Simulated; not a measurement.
# AlGaN2: a line through a two-coordinate scan

One line of a two-coordinate grid on AlGaN₂ (P3m1, No. 156; 4 atoms in the cell): equal normal strain along x, y and z is varied, at amplitude of mode 4 (182 cm⁻¹) = −0.145 Å.

Program: an electronic-structure code. Level of theory: DFT PBE, scalar-relativistic, plane waves, PAW. These are calculated values, not measurements.

1 further run of the same task is left out (set aside as unsound or not needed).

## (1) The starting structure

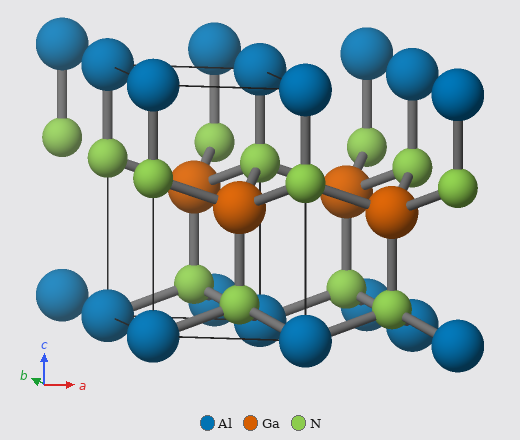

Start, viewed slightly off an axis; aluminium blue, gallium orange, nitrogen green. 2×2×1 cells are drawn. Atoms on the faces are drawn again on the opposite ones.

Structure file:

```cif
data_structure
_symmetry_space_group_name_H-M 'P3m1'
_symmetry_Int_Tables_number 156
_cell_length_a 3.1720
_cell_length_b 3.1720
_cell_length_c 5.1427
_cell_angle_alpha 90.000
_cell_angle_beta 90.000
_cell_angle_gamma 120.000
_cell_volume 44.81
loop_
_atom_site_label
_atom_site_type_symbol
_atom_site_symmetry_multiplicity
_atom_site_Wyckoff_symbol
_atom_site_fract_x
_atom_site_fract_y
_atom_site_fract_z
_atom_site_occupancy
Al1 Al 1 a 0.00000 0.00000 0.99926 1
Ga1 Ga 1 c 0.66667 0.33333 0.49725 1
N1 N 1 c 0.66667 0.33333 0.11166 1
N2 N 1 a 0.00000 0.00000 0.62823 1
```

It goes back to an entry of the Materials Project, which need not be the stable form.

This cell was relaxed beforehand with the same method: volume 11.20 Å³/atom, gap on the mesh 2.69 eV.

## (2) The scan

The energy is mapped over a normal mode and a strain (zone-centre modes of the cell shown) (x along [1 0 0], y along [1 2 0], z along [0 0 1] of the conventional cell).

First coordinate, amplitude of mode 4 (182 cm⁻¹), largest displacement in the unstrained cell: 5 values from −0.290 Å. Second coordinate, equal normal strain along x, y and z: 5 values from −2.50 %.

Nothing else is relaxed (the pattern is fixed in fractional coordinates). Energies count from the relaxed high-symmetry cell. Points are written as (first, second).

The modes come from a phonon run on the reference cell, made beforehand.

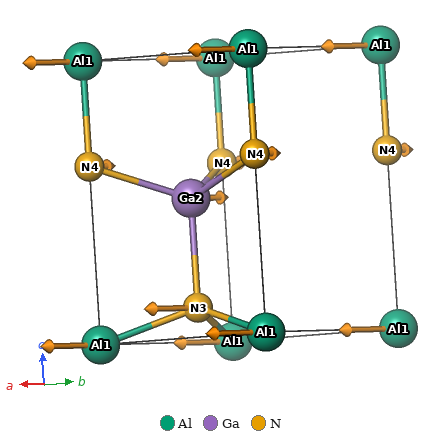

The reference structure; orange arrows give the pattern of the mode.

Displacement patterns for an amplitude of 1 (Å):

```tsv
atom	x1	y1	z1
Al1	1.000	0.000	0.000
Ga2	-0.508	0.000	0.000
N3	0.934	0.000	0.000
N4	-0.332	0.000	0.000
```

## (3) The run at (−0.145 Å, −2.50 %)

File input.yaml:

```yaml
crystal:
  lattice:
    - [3.0926960843, 0.0, 0.0]
    - [-1.5463480421, 2.6783533752, 0.0]
    - [0.0, 0.0, 5.0141732879]
  atoms:
    - { symbol: Al, position: [-0.0457125421, 0.0, 0.9992634812] }
    - { symbol: Ga, position: [0.68988927, 0.3333333333, 0.4972485669] }
    - { symbol: "N", position: [0.6239543953, 0.3333333333, 0.1116591392] }
    - { symbol: "N", position: [0.015172123, 0.0, 0.6282288226] }
basis:
  ecutwfc: 520.0
kpoints:
  mp_grid: { grid: [9, 9, 6] }
hamiltonian:
  xc: pbe
  pseudopotentials: { kind: paw, paw: { folder: soft_1 } }
scf:
  occupations: { method: gaussian, width: 0.05 }
output:
  forces: true
  stress: true
  eigenvalues: true
```

On the command line:

```console
dft run input.yaml --threads 1 --pin off --max-ram 2048MiB --backend cpu --events-out ev --progress --plain --runs-dir out
```

The program printed, shortened:

```text
Warning: RAYON_NUM_THREADS=1 ignored (pool sized by the plan → 1); use --threads N
[...]
Pseudopotentials: kind: paw
Pseudopotential: Al, paw, valence charge 3, recommended cutoff 420 eV (normal), <dir>
Pseudopotential: Ga, paw, valence charge 13, recommended cutoff 420 eV (normal), <dir>
Pseudopotential: N, paw, valence charge 5, recommended cutoff 420 eV (normal), <dir>
Functional definition: PBE
[...]
Crystal: 4 atoms, lattice volume = 41.534 Å³
Basis set: ecut = 520 eV, 1099 PW (Γ), exchange–correlation on 48×48×80 points (8 copies of the dense FFT grid, shifted against one another)
Bands: 17, of which v1, the nominal top of the filled ones, is band 13 counted from 1 (12 counted from 0)
Symmetry: 1 space group operations
Space group: P1 (ITA 1), of the structure as read, at distance tolerance 3.5e-5 Å
k-points: 244 of 486 (time reversal used)
[...]
SCF iter   1: F=—  HF=-5094.154051 eV  |F-HF|=—  |Δ(HF+E_count)|=         —  Δρ=1.35e-1  dr2=7.42e0  ethr=3.10e-3  ⟨swp⟩=4.9  Hψ=19486  notcnv=0
[...]
SCF iter   7: F=-5091.926750 eV  HF=-5091.926750 eV  |F-HF|=3.08e-9  |Δ(HF+E_count)|=   2.50e-6  Δρ=1.29e-5  dr2=4.10e-8  ethr=3.85e-10  ⟨swp⟩=3.1  Hψ=17368  notcnv=0
[...]
SCF converged after 7 iterations
Free energy (F): -5091.926750 eV
[...]
E sigma→0 (E₀):  -5091.926750 eV
Fermi energy:    10.882276 eV
[...]
--- Forces (eV/Å), atoms counted from 1 ---
  atom   1  Al     0.48033026    -0.04138750    -0.01089564
  atom   2  Ga    -0.67231450     0.05206569    -0.17830364
  atom   3  N      0.17474028     0.01934217     0.07658319
  atom   4  N      0.01724708    -0.03001970     0.11257391
[...]
--- Stress (GPa, compression-positive) ---
       15.807163      -0.457529       0.985238
       -0.457488      16.581990      -0.017984
        0.985256      -0.018030      15.468994
  P = ⅓ Tr σ = 15.9527 GPa (159.527 kbar)
--- Band table (eV; the first three rows and the last of 244) ---
  k-point 0: bands = ["-6.8328", "-5.3671", "-4.0146", "-4.0110", "-3.7088", "-3.6957", "-2.9614", "2.3552", "8.0486", "8.0637", "9.0666", "9.1373", "9.3415", "12.4230", "15.1416", "19.0809", "19.7416"]
[...]
```

Run time: 19 s. Hardware: 1 thread of Intel Xeon Platinum 8259CL at 2.50GHz (Skylake/Cascade Lake), shared host; peak memory 0.58 GiB.

Energy on the map's scale: 0.225 eV.

## (4) The run at (−0.145 Å, −1.25 %)

Changes to input.yaml since step 3:

```diff
@@ -2,5 +2,5 @@
   lattice:
-    - [3.0926960843, 0.0, 0.0]
-    - [-1.5463480421, 2.6783533752, 0.0]
-    - [0.0, 0.0, 5.0141732879]
+    - [3.1323460341, 0.0, 0.0]
+    - [-1.566173017, 2.712691239, 0.0]
+    - [0.0, 0.0, 5.0784575608]
   atoms:
@@ -23 +23,5 @@
   eigenvalues: true
+  write_density: true
+  write_potential: true
+  elf: true
+  volumetric_format: npy
```

On the command line:

```console
dft run input.yaml --threads 1 --pin off --max-ram 2048MiB --backend cpu --events-out ev --progress --plain --runs-dir out
```

The program printed, shortened:

```text
Warning: RAYON_NUM_THREADS=1 ignored (pool sized by the plan → 1); use --threads N
[...]
[... 5 set-up lines as earlier in the session ...]
[...]
Crystal: 4 atoms, lattice volume = 43.152 Å³
Basis set: ecut = 520 eV, 1141 PW (Γ), exchange–correlation on 48×48×80 points (8 copies of the dense FFT grid, shifted against one another)
Bands: 17, of which v1, the nominal top of the filled ones, is band 13 counted from 1 (12 counted from 0)
[... 2 set-up lines as earlier in the session ...]
k-points: 244 of 486 (time reversal used)
[...]
SCF iter   8: F=-5092.042140 eV  HF=-5092.042140 eV  |F-HF|=1.19e-8  |Δ(HF+E_count)|=   1.59e-8  Δρ=4.71e-6  dr2=1.67e-8  ethr=3.85e-10  ⟨swp⟩=8.1  Hψ=26294  notcnv=0
[...]
SCF converged after 8 iterations
Free energy (F): -5092.042140 eV
[...]
E sigma→0 (E₀):  -5092.042140 eV
Fermi energy:    10.217842 eV
[...]
--- Forces (eV/Å), atoms counted from 1 ---
  atom   1  Al     0.47875239    -0.03938126    -0.03036686
  atom   2  Ga    -0.64903163     0.04897127    -0.12432822
  atom   3  N      0.20755309     0.01788208     0.06748161
  atom   4  N     -0.03727900    -0.02747147     0.08726827
[...]
--- Stress (GPa, compression-positive) ---
        6.884016      -0.186816       0.848897
       -0.186775       7.649893      -0.017438
        0.848913      -0.017486       6.987068
  P = ⅓ Tr σ = 7.1737 GPa (71.737 kbar)
--- Band table (eV; the first three rows and the last of 244) ---
  k-point 0: bands = ["-7.0540", "-5.7221", "-4.5116", "-4.5098", "-4.2411", "-4.2290", "-3.4711", "2.0591", "7.5818", "7.5987", "8.5501", "8.6216", "8.8159", "11.6198", "14.3377", "18.3002", "18.9781"]
[...]
```

Run time: 27 s. Hardware: 1 thread of Intel Xeon Platinum 8259CL at 2.50GHz (Skylake/Cascade Lake), shared host; peak memory 0.57 GiB.

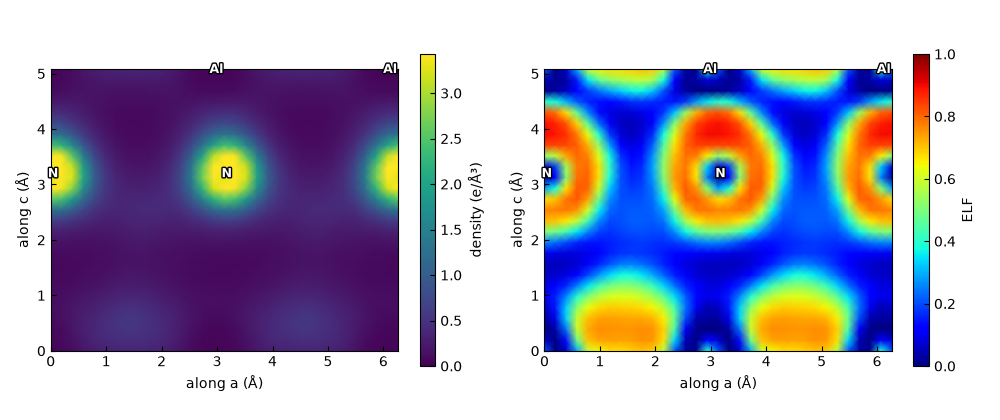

Density (left) and ELF (right) in a lattice plane of the grid's cell (edges 3.13 and 5.08 Å, at 0.000 of the third edge), which holds Al and N. Only atoms in the plane are labelled. Both are smooth fields of the valence electrons: close to the nuclei they are not physical.

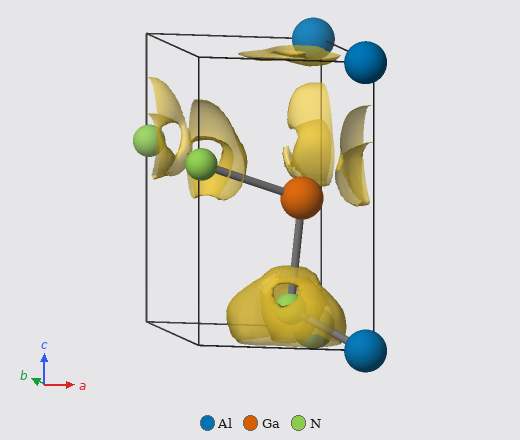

Surface of ELF = 0.79, drawn in one cell.

The highest ELF values outside the cores: 0.90 on the N–Al line, 0.7 Å from N; 0.85 on the N–Ga line, 0.7 Å from N; 0.84 in the shell around N, 0.7 Å from N.

That is 0.110 eV from the zero.

(Continued in part 2 of 2.)
